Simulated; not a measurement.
# The vacancy V_H (site 1) in BeH2 (Ibam) at charge 0

How does the lattice of BeH2 (Ibam) respond to V_H (site 1) at charge 0, and which states lie at the filling edge? The model is a cell of 36 host atoms with 1 H taken out.

Program: an electronic-structure code. Level of theory: plane-wave PAW DFT, PBEsol; relaxation and single points of a defect supercell. Results are calculated unless marked as measured.

### Step 1. The structure

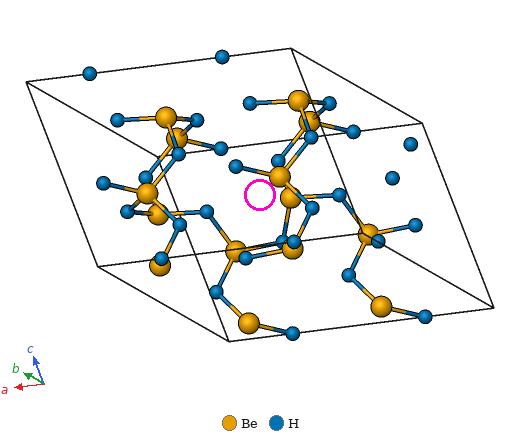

The cell as given, from a free direction (beryllium orange, hydrogen blue). A ring marks the centre wherever it is empty. Bonds to atoms that aren't drawn are left out. Some periodic images of atoms are drawn too.

The cell holds 35 atoms: 12 Be and 23 H. Cell: a = 7.987 Å, b = 6.113 Å, c = 6.113 Å, α = 76.1°, β = 70.9°, γ = 70.9°. It derives from BeH2 (space group Ibam). Nearest the centre at fractional (0.415, 0.064, 0.756): Be3 at 1.43 Å, Be1 at 1.44 Å, H8 at 2.13 Å, H10 at 2.32 Å, H30 at 2.33 Å, H12 at 2.38 Å, H17 at 2.41 Å, H15 at 2.48 Å.

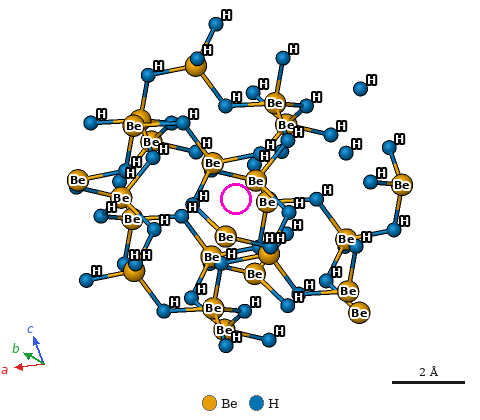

The atoms within 5 Å of the centre. A ring marks the centre wherever it is empty. Bonds to atoms that aren't drawn are left out.

As a file:

```xyz
35
Lattice="7.9867 0.0000 0.0000 1.9967 -4.3787 3.7689 1.9967 -4.3787 -3.7689" Properties=species:S:1:pos:R:3 pbc="T T T"
Be    3.9933   -4.3787   -1.8844
Be    3.9933   -4.3787    1.8844
Be    6.4641   -7.2853    0.0000
Be    3.5192   -2.9066    0.0000
Be    4.4674   -5.8507    0.0000
Be    1.5226   -1.4721    0.0000
H     4.9543   -5.1629    1.1608
H     4.9543   -5.1629   -1.1608
H     3.0324   -5.1629    2.6081
H     4.9543   -3.5945    2.6081
H     4.9562   -2.8000    0.0000
H     5.0272   -7.1787    0.0000
H     3.0305   -5.9574    0.0000
H     2.9595   -1.5787    0.0000
H     3.0324   -5.1629   -2.6081
H     3.0324   -3.5945    1.1608
H     3.0324   -3.5945   -1.1608
Be    7.9867   -4.3787   -1.8844
Be    7.9867   -4.3787    1.8844
Be   10.4574   -7.2853    0.0000
Be    7.5125   -2.9066    0.0000
Be    8.4608   -5.8507    0.0000
Be    5.5159   -1.4721    0.0000
H     8.9476   -5.1629    1.1608
H     8.9476   -5.1629   -1.1608
H     7.0257   -5.1629    2.6081
H     8.9476   -3.5945    2.6081
H     8.9495   -2.8000    0.0000
H     9.0205   -7.1787    0.0000
H     7.0238   -5.9574    0.0000
H     6.9528   -1.5787    0.0000
H     7.0257   -5.1629   -2.6081
H     8.9476   -3.5945   -2.6081
H     7.0257   -3.5945    1.1608
H     7.0257   -3.5945   -1.1608
```

Known beforehand: the electronic dielectric constant, (3.63, 3.74, 3.59), and the static one, (4.37, 5.16, 5.26), from a response run on this crystal (DFPT, PBEsol) at that run's own cell.

The cell's shortest repeat is 6.1 Å.

Spin is on, and the cell's moment is fixed at 1 μB.

### Step 2. Relaxing the atoms, PBEsol

Each atom starts 0.03 Å or so off its site in a random direction. Forces are taken at the zone centre alone. The electron count is odd, so at least one spin is unpaired; this run locks the moment at 1 μB.

The input, q0_M1.relax_smeared/input.yaml:

```yaml
crystal:
  lattice:
    - [3.99332615, 0.0, 0.0]
    - [1.99666308, -4.37867977, 3.76888608]
    - [1.99666308, -4.37867977, -3.76888608]
  atoms:
    - { symbol: Be, position: [0.5, 0.25, 0.75] }
    - { symbol: Be, position: [0.5, 0.75, 0.25] }
    - { symbol: Be, position: [0.78681877, 0.8319065, 0.8319065] }
    - { symbol: Be, position: [0.54936823, 0.3319065, 0.3319065] }
    - { symbol: Be, position: [0.45063177, 0.6680935, 0.6680935] }
    - { symbol: Be, position: [0.21318123, 0.1680935, 0.1680935] }
    - { symbol: H, position: [0.65108562, 0.74354603, 0.43555533] }
    - { symbol: H, position: [0.65108562, 0.43555533, 0.74354603] }
    - { symbol: H, position: [0.16981302, 0.93555533, 0.24354603] }
    - { symbol: H, position: [0.83018698, 0.75645397, 0.06444467] }
    - { symbol: H, position: [0.92138069, 0.31972914, 0.31972914] }
    - { symbol: H, position: [0.43916103, 0.81972914, 0.81972914] }
    - { symbol: H, position: [0.07861931, 0.68027086, 0.68027086] }
    - { symbol: H, position: [0.56083897, 0.18027086, 0.18027086] }
    - { symbol: H, position: [0.16981302, 0.24354603, 0.93555533] }
    - { symbol: H, position: [0.83018698, 0.06444467, 0.75645397] }
    - { symbol: H, position: [0.34891438, 0.56444467, 0.25645397] }
    - { symbol: H, position: [0.34891438, 0.25645397, 0.56444467] }
  supercell: [2, 1, 1]
  defects: [{ vacancy: 15 }]
basis:
  ecutwfc: 420
  xc_grid: 2
hamiltonian:
  xc: pbesol
kpoints:
  mp_grid: { grid: [1, 1, 1] }
magnetization:
  spin_polarized: true
  initial_magnetization: 1
  spin_locking: { lock_magnetization: hard }
scf:
  occupations: { method: fermi_dirac, width: 0.01 }
  max_iter: 80
output:
  forces: true
  charged_corrections: { epsilon: [3.63, 3.74, 3.59], static_epsilon: [4.37, 5.16, 5.26] }
relax:
  f_tol: 0.01
  max_steps: 80
  random_displacement: { amplitude: 0.03, seed: 7 }
checkpoint:
  write: "../q0_M1.relax_smeared.run"
  compress: false
  write_wavefunctions: true
  write_every: 100000
```

On the command line:

```bash
> dft run input.yaml --threads 4 --pin off --max-ram 7536MiB --backend cpu --events-out ev --progress --plain --runs-dir out
```

Numbers of over 12 decimals in the logs are rounded to 6 here.

Output:

```text
[... repeated set-up lines and file paths are left out, and long positions are rounded to six places ...]
Engine: dft, aarch64-unknown-linux-gnu
Pseudopotentials: kind: paw
Pseudopotential: Be, paw, valence charge 2, recommended cutoff 420 eV (normal), Be.paw
Pseudopotential: H, paw, valence charge 1, recommended cutoff 420 eV (normal), H.paw
Functional definition: PBEsol
  exchange = pbesol_x
  correlation = pbesol_c
Crystal: 35 atoms, lattice volume = 263.603 Å³
Basis set: ecut = 420 eV, 5163 PW (Γ), exchange–correlation on 108×90×90 points (8 copies of the dense FFT grid, shifted against one another)
Bands: 59, of which v1, the nominal top of the filled ones, is band 24 counted from 1 (23 counted from 0)
Symmetry: 1 space group operations
k-points: 1
Non-local potential: Be, projectors of the file, l = 0: 2, l = 1: 2, l = 2: 1
Non-local potential: H, projectors of the file, l = 0: 2, l = 1: 1
PAW form: soft (Blöchl's): semilocal exchange-correlation on the pseudo side does not see the compensation charge
PAW frozen core: Be, regenerated for the run's functional, and the local potential with it (the file was generated under x = pbe(κ = 0.804, μ = 0.219515), c = pbe(β = 0.066725))
PAW one-centre angular grid: Be, 110 points (default); XC on 64 Gauss nodes
PAW one-centre angular grid: H, 110 points (default); XC on 64 Gauss nodes
Initial density: superposition of atomic densities (chi_scale 0.1, normalization cell, long waves kept (reshape's long-wave potential 0.03 eV rms))
Starting moments: Σ|m| = 1 μB on 35 of 35 sites
Initial wavefunctions: pseudopotential atomic-orbital guess
Functional: x = pbesol(κ = 0.804, μ = 0.123457), c = pbesol(β = 0.046)
SCF iter   1: F=—  HF=-1450.058056 eV  |F-HF|=—  |Δ(HF+E_count)|=         —  Δρ=4.34e-2 (↑4.08e-2 ↓4.34e-2)  dr2=1.59e1  dr2_m=9.58e-2  M=1.000 μB ∫|m|=1.016 μB  β_m=0.30  ethr=3.10e-3  ⟨swp⟩=6.0  Hψ=614  notcnv=0  defer=8
preconditioner: auto → Resta (q_TF=auto, 2.047 Å⁻¹)  ε∞=2.6  [insulator: Δε(μ)=1.975 eV  Ē_g=12.221 eV  σ=0.010 eV  W_gap=1.00  n_scr=34 (ndim 8)  ℏωp=15.7 eV  f_vac=0.000  D(μ)=0.00/eV (n_scr^D=0)  ε∞_Penn≈2.6]
spin=Collinear: Resta preconditioning applied to the charge; magnetization (m = ρ↑ − ρ↓) channel mixes plain (no charge-response kernel on spin).
SCF iter   2: F=—  HF=-1447.362466 eV  |F-HF|=—  |Δ(HF+E_count)|=    2.70e0  Δρ=3.02e-2 (↑2.82e-2 ↓3.02e-2)  dr2=8.00e0  dr2_m=5.53e-2  M=1.000 μB ∫|m|=1.017 μB  β_m=0.65  ethr=3.10e-3  ⟨swp⟩=3.0  Hψ=190  notcnv=0  defer=47
SCF iter   3: F=—  HF=-1444.810058 eV  |F-HF|=—  |Δ(HF+E_count)|=    2.55e0  Δρ=2.17e-3 (↑2.17e-3 ↓1.99e-3)  dr2=2.89e-2  dr2_m=4.49e-4  M=1.000 μB ∫|m|=1.061 μB  β_m=0.78  ethr=3.10e-3  ⟨swp⟩=2.0  Hψ=161  notcnv=0  defer=48
SCF iter   4: F=—  HF=-1444.830769 eV  |F-HF|=—  |Δ(HF+E_count)|=   2.07e-2  Δρ=5.21e-4 (↑5.21e-4 ↓4.87e-4)  dr2=2.85e-3  dr2_m=2.94e-5  M=1.000 μB ∫|m|=1.068 μB  β_m=0.89  ethr=6.16e-5  ⟨swp⟩=3.0  Hψ=198  notcnv=0  defer=56
SCF iter   5: F=—  HF=-1444.833744 eV  |F-HF|=—  |Δ(HF+E_count)|=   2.98e-3  Δρ=7.08e-5 (↑6.98e-5 ↓7.08e-5)  dr2=5.50e-5  dr2_m=4.46e-7  M=1.000 μB ∫|m|=1.070 μB  β_m=0.92  ethr=6.06e-6  ⟨swp⟩=2.0  Hψ=124  notcnv=0  defer=56
SCF iter   6: F=—  HF=-1444.833830 eV  |F-HF|=—  |Δ(HF+E_count)|=   8.66e-5  Δρ=1.61e-5 (↑1.54e-5 ↓1.61e-5)  dr2=2.53e-6  dr2_m=5.68e-8  M=1.000 μB ∫|m|=1.071 μB  β_m=0.96  ethr=5.32e-9  ⟨swp⟩=4.0  Hψ=267  notcnv=0
SCF iter   7: F=-1444.833835 eV  HF=-1444.833835 eV  |F-HF|=3.75e-8  |Δ(HF+E_count)|=   4.95e-6  Δρ=2.63e-6 (↑2.54e-6 ↓2.63e-6)  dr2=7.99e-8  dr2_m=7.49e-10  M=1.000 μB ∫|m|=1.070 μB  ethr=5.32e-9  ⟨swp⟩=3.0  Hψ=220  notcnv=0
SCF 1 converged in 7 iterations: F = -1444.833835 eV  dr2 = 7.99e-8
  greatest PAW one-centre occupation: 0.396 electrons in one spin orbital (limit 2), on the Be atom at site 0 (counted from 0), in its partial waves of l = 0
relax step   1: F+E_penalty+E_count = -1444.83383529 eV  Δ(F+E_penalty+E_count) = +0.000e0 eV  max|allowed force component| = 1.004e0 eV/Å  Δτ_max = 0.0000 Å  (7 SCF iters, dr2 threshold 2.50e-6 eV, accepted)
[... the SCF cycles and remarks between the steps are left out from here to the last step ...]
relax step   2: F+E_penalty+E_count = -1445.09048915 eV  Δ(F+E_penalty+E_count) = -2.567e-1 eV  max|allowed force component| = 4.754e-1 eV/Å  Δτ_max = 0.0915 Å  (5 SCF iters, dr2 threshold 6.30e-5 eV, accepted)
relax step   3: F+E_penalty+E_count = -1445.10810864 eV  Δ(F+E_penalty+E_count) = -1.762e-2 eV  max|allowed force component| = 4.931e-1 eV/Å  Δτ_max = 0.2000 Å  (6 SCF iters, dr2 threshold 1.41e-5 eV, accepted)
relax step   4: F+E_penalty+E_count = -1445.15087308 eV  Δ(F+E_penalty+E_count) = -4.276e-2 eV  max|allowed force component| = 9.283e-2 eV/Å  Δτ_max = 0.1157 Å  (5 SCF iters, dr2 threshold 5.45e-5 eV, accepted)
relax step   5: F+E_penalty+E_count = -1445.15388278 eV  Δ(F+E_penalty+E_count) = -3.010e-3 eV  max|allowed force component| = 1.530e-2 eV/Å  Δτ_max = 0.0268 Å  (6 SCF iters, dr2 threshold 5.39e-7 eV, accepted)
relax step   6: F+E_penalty+E_count = -1445.15469931 eV  Δ(F+E_penalty+E_count) = -8.165e-4 eV  max|allowed force component| = 1.271e-2 eV/Å  Δτ_max = 0.0123 Å  (5 SCF iters, accepted)
relax step   7: F+E_penalty+E_count = -1445.15648017 eV  Δ(F+E_penalty+E_count) = -1.781e-3 eV  max|allowed force component| = 3.965e-2 eV/Å  Δτ_max = 0.0512 Å  (6 SCF iters, accepted)
relax step   8: F+E_penalty+E_count = -1445.15896600 eV  Δ(F+E_penalty+E_count) = -2.486e-3 eV  max|allowed force component| = 6.827e-2 eV/Å  Δτ_max = 0.1129 Å  (6 SCF iters, dr2 threshold 1.09e-6 eV, accepted)
relax step   9: F+E_penalty+E_count = -1445.16118388 eV  Δ(F+E_penalty+E_count) = -2.218e-3 eV  max|allowed force component| = 9.644e-2 eV/Å  Δτ_max = 0.1291 Å  (6 SCF iters, dr2 threshold 4.66e-6 eV, accepted)
relax step  10: F+E_penalty+E_count = -1445.16443622 eV  Δ(F+E_penalty+E_count) = -3.252e-3 eV  max|allowed force component| = 9.400e-2 eV/Å  Δτ_max = 0.0569 Å  (5 SCF iters, dr2 threshold 9.30e-6 eV, accepted)
relax step  11: F+E_penalty+E_count = -1445.16927984 eV  Δ(F+E_penalty+E_count) = -4.844e-3 eV  max|allowed force component| = 9.273e-2 eV/Å  Δτ_max = 0.1648 Å  (6 SCF iters, dr2 threshold 8.40e-6 eV, accepted)
relax step  12: F+E_penalty+E_count = -1445.17041046 eV  Δ(F+E_penalty+E_count) = -1.131e-3 eV  max|allowed force component| = 3.749e-2 eV/Å  Δτ_max = 0.0358 Å  (5 SCF iters, dr2 threshold 8.17e-6 eV, accepted)
relax step  13: F+E_penalty+E_count = -1445.17091593 eV  Δ(F+E_penalty+E_count) = -5.055e-4 eV  max|allowed force component| = 1.820e-2 eV/Å  Δτ_max = 0.0160 Å  (6 SCF iters, dr2 threshold 2.30e-7 eV, accepted)
SCF iter   1: F=—  HF=-1445.171095 eV  |F-HF|=—  |Δ(HF+E_count)|=         —  Δρ=2.22e-4 (↑2.06e-4 ↓2.22e-4)  dr2=3.33e-4  dr2_m=6.68e-7  M=1.000 μB ∫|m|=1.067 μB  β_m=0.30  ethr=7.14e-6  ⟨swp⟩=6.0  Hψ=344  notcnv=0  defer=56
SCF iter   2: F=—  HF=-1445.171052 eV  |F-HF|=—  |Δ(HF+E_count)|=   4.30e-5  Δρ=1.56e-4 (↑1.44e-4 ↓1.56e-4)  dr2=1.56e-4  dr2_m=4.05e-7  M=1.000 μB ∫|m|=1.067 μB  β_m=0.63  ethr=7.07e-7  ⟨swp⟩=1.0  Hψ=136  notcnv=0  defer=56
SCF iter   3: F=—  HF=-1445.171014 eV  |F-HF|=—  |Δ(HF+E_count)|=   3.81e-5  Δρ=8.80e-6 (↑8.60e-6 ↓8.80e-6)  dr2=6.72e-7  dr2_m=1.90e-8  M=1.000 μB ∫|m|=1.067 μB  β_m=0.71  ethr=3.32e-7  ⟨swp⟩=2.5  Hψ=109  notcnv=0  defer=56
SCF iter   4: F=—  HF=-1445.171016 eV  |F-HF|=—  |Δ(HF+E_count)|=   1.89e-6  Δρ=1.82e-6 (↑1.82e-6 ↓1.68e-6)  dr2=3.61e-8  dr2_m=1.19e-9  M=1.000 μB ∫|m|=1.067 μB  β_m=0.79  ethr=2.13e-10  ⟨swp⟩=4.0  Hψ=232  notcnv=0
SCF iter   5: F=-1445.171016 eV  HF=-1445.171016 eV  |F-HF|=1.57e-9  |Δ(HF+E_count)|=   1.36e-8  Δρ=4.39e-7 (↑4.33e-7 ↓4.39e-7)  dr2=1.91e-9  dr2_m=6.63e-11  M=1.000 μB ∫|m|=1.067 μB  ethr=7.68e-11  ⟨swp⟩=1.5  Hψ=234  notcnv=0
SCF 14 converged in 5 iterations: F = -1445.171016 eV  dr2 = 1.91e-9
relax step  14: F+E_penalty+E_count = -1445.17101569 eV  Δ(F+E_penalty+E_count) = -9.976e-5 eV  max|allowed force component| = 3.985e-3 eV/Å  Δτ_max = 0.0046 Å  (5 SCF iters, accepted)
NSCF: frozen V_eff on 1 k-points
the band table was solved once a step of the walk had ended and its energy, with any forces and stress, was formed, with the checks that follow a solve (631 applications of the Hamiltonian). They found nothing against the state; [...]
SCF converged after 5 iterations
Magnetization: 1.0000 μB (24.0000 up, 23.0000 down)
Absolute magnetization: 1.0681 μB (∫|ρ↑−ρ↓|, with the PAW one-centre terms)
Spin contamination: 0.0025 ħ² per cell (⟨S²⟩ above its minimum at these occupations)
Per-site moments (μB) at R_I (Å): [(0.042195, 0.590014), (0.000725962, 0.591197), (0.041714, 0.587014), [... 32 left out ...]
Free energy (F): -1445.171016 eV
Harris-Foulkes:  -1445.171016 eV  (|F-HF|=1.57e-9)
Internal energy: -1445.171016 eV  (E = F + TS)
E sigma→0 (E₀):  -1445.171016 eV
Fermi energy:    1.910216 (↑ 2.760449, ↓ 0.609641) eV
--- Per-component energies (eV) ---
  E_band       = -163.677859
  E_kinetic    = 544.495209
  E_local      = -487.771999  (includes V_loc(G=0)·N_el)
  E_nonlocal   = 90.601652
  E_hartree    = 111.454719
  E_xc         = -429.757255
  E_vxc        = -502.778157  (∫ρ·V_xc dr)
  E_paw        = -698.321964  (= ΣΔE_a)
  E_vpaw       = -31.104870  (= ΣTr[D̂ρ^β])
  E_aug_tail   = -0.029156  (compensation charges beyond the density's cutoff)
  E_ewald      = -575.956597
  E_core_change = 0.114376  (= ΣΔE_core)
  E_smearing   = -0.000000  (= −TS)
  E_closure    = -0.000000  (closes the sum)
  Σ components = -1445.171016   (vs F -1445.171016, Δ=0.00e0)
--- Forces (eV/Å), atoms counted from 1 ---
  atom   1  Be    -0.00093883    -0.00235820    -0.00117437
  atom   2  Be     0.00100594    -0.00077468    -0.00010919
  atom   3  Be     0.00398479     0.00063460    -0.00047464
  atom   4  Be     0.00068083     0.00144875     0.00065208
  atom   5  Be    -0.00263695     0.00161100     0.00062782
  atom   6  Be    -0.00043826     0.00126342     0.00042577
  atom   7  H     -0.00090794     0.00314007    -0.00039718
  atom   8  H      0.00075412    -0.00077981     0.00154178
  atom   9  H     -0.00041908    -0.00038145     0.00084138
  atom  10  H     -0.00015848    -0.00056241     0.00038471
  atom  11  H      0.00258434     0.00328993     0.00111808
  atom  12  H     -0.00018692    -0.00185455    -0.00198077
  atom  13  H     -0.00215420    -0.00197069    -0.00089141
  atom  14  H      0.00310736     0.00039390     0.00012207
  atom  15  H     -0.00122952    -0.00067670    -0.00187130
  atom  16  H     -0.00138085     0.00104300    -0.00112025
  atom  17  H     -0.00076616    -0.00198755     0.00191846
  atom  18  Be     0.00021396     0.00040352     0.00175784
  atom  19  Be    -0.00036606     0.00055821    -0.00109364
  atom  20  Be    -0.00092190     0.00030100     0.00103722
  atom  21  Be     0.00044393     0.00075573    -0.00138633
  atom  22  Be     0.00075517     0.00023826    -0.00010963
  atom  23  Be     0.00046575    -0.00009056    -0.00117975
  atom  24  H      0.00178243    -0.00121538    -0.00067382
  atom  25  H     -0.00021699     0.00023395    -0.00014345
  atom  26  H      0.00014804     0.00023992     0.00006991
  atom  27  H     -0.00028473    -0.00160968    -0.00132804
  atom  28  H     -0.00048916     0.00071109     0.00014475
  atom  29  H      0.00069762    -0.00138549    -0.00109685
  atom  30  H     -0.00146650    -0.00191542     0.00058501
  atom  31  H      0.00043567     0.00099719     0.00097123
  atom  32  H     -0.00074137     0.00025441     0.00113514
  atom  33  H     -0.00062175    -0.00088305     0.00099044
  atom  34  H      0.00019283    -0.00057031    -0.00000092
  atom  35  H     -0.00092920     0.00149623     0.00070816
  max |Σ_I F_I| component: 2.08e-6 eV/Å
--- Band table (eV) ---
  k-point 0 ↑: bands = ["-8.1285", "-6.4041", "-5.6171", "-5.5548", [... 51 left out ...] "11.5249", "11.7524", "12.1556", "12.2947"]
  k-point 0 ↓: bands = ["-8.0739", "-6.3515", "-5.5871", "-5.5121", [... 51 left out ...] "11.6202", "11.8065", "12.2472", "12.4308"]
--- Relaxed structure (14 steps of the walk, 14 accepted, 0 SCFs on fresh bases) ---
  F+E_penalty+E_count = -1445.17101569 eV   max|allowed force component| = 3.985e-3 eV/Å
  atoms:
    - { symbol: Be, position: [0.237726, 0.227610, 0.755472] }
    - { symbol: Be, position: [0.257317, 0.769096, 0.254449] }
    - { symbol: Be, position: [0.386196, 0.817596, 0.841120] }
    - { symbol: Be, position: [0.277053, 0.333977, 0.337104] }
    - { symbol: Be, position: [0.228386, 0.649214, 0.668899] }
    - { symbol: Be, position: [0.107362, 0.180656, 0.163416] }
    - { symbol: H, position: [0.328141, 0.764319, 0.452070] }
    - { symbol: H, position: [0.334562, 0.403068, 0.705360] }
    - { symbol: H, position: [0.087824, 0.947121, 0.254536] }
    - { symbol: H, position: [0.423214, 0.775451, 0.068491] }
    - { symbol: H, position: [0.460624, 0.325048, 0.316322] }
    - { symbol: H, position: [0.231509, 0.733477, 0.873192] }
    - { symbol: H, position: [0.042379, 0.669588, 0.686955] }
    - { symbol: H, position: [0.274231, 0.234587, 0.139491] }
    - { symbol: H, position: [0.067958, 0.240748, 0.934720] }
    - { symbol: H, position: [0.172688, 0.578727, 0.291917] }
    - { symbol: H, position: [0.179465, 0.213194, 0.553252] }
    - { symbol: Be, position: [0.748756, 0.238237, 0.755547] }
    - { symbol: Be, position: [0.752474, 0.763890, 0.244184] }
    - { symbol: Be, position: [0.895817, 0.825031, 0.831450] }
    - { symbol: Be, position: [0.773299, 0.341461, 0.335952] }
    - { symbol: Be, position: [0.724968, 0.670148, 0.663650] }
    - { symbol: Be, position: [0.607624, 0.176634, 0.168240] }
    - { symbol: H, position: [0.829687, 0.756085, 0.434677] }
    - { symbol: H, position: [0.824836, 0.432457, 0.737603] }
    - { symbol: H, position: [0.584068, 0.942824, 0.241740] }
    - { symbol: H, position: [0.920704, 0.762207, 0.065335] }
    - { symbol: H, position: [0.957806, 0.330872, 0.313295] }
    - { symbol: H, position: [0.722069, 0.811737, 0.828113] }
    - { symbol: H, position: [0.540008, 0.704241, 0.671016] }
    - { symbol: H, position: [0.778927, 0.195703, 0.172783] }
    - { symbol: H, position: [0.580601, 0.240944, 0.934963] }
    - { symbol: H, position: [0.918315, 0.059771, 0.756694] }
    - { symbol: H, position: [0.668749, 0.576609, 0.264993] }
    - { symbol: H, position: [0.672571, 0.247252, 0.564267] }
```

Wall time 12 s (4 threads of Arm Neoverse V2, shared host); peak memory 0.42 GiB.

[end of part 1 of 2]

[Logs are printed without paths, hosts, clocks, repeated set-up lines and the standing remarks that a program may print on its own settings, such as how far it seeks lower states.]

[Hosts, paths, dates, database ids (printed as entryN), source tags and the programs' standing remarks are cut or masked in the printed files.]

[A defect's name tells the site on which it was built; relaxed atoms can leave that site.]

[For some hosts the program warned that the k-mesh of the response run may be too coarse for force constants and the static dielectric constant; such warnings are not shown here.]
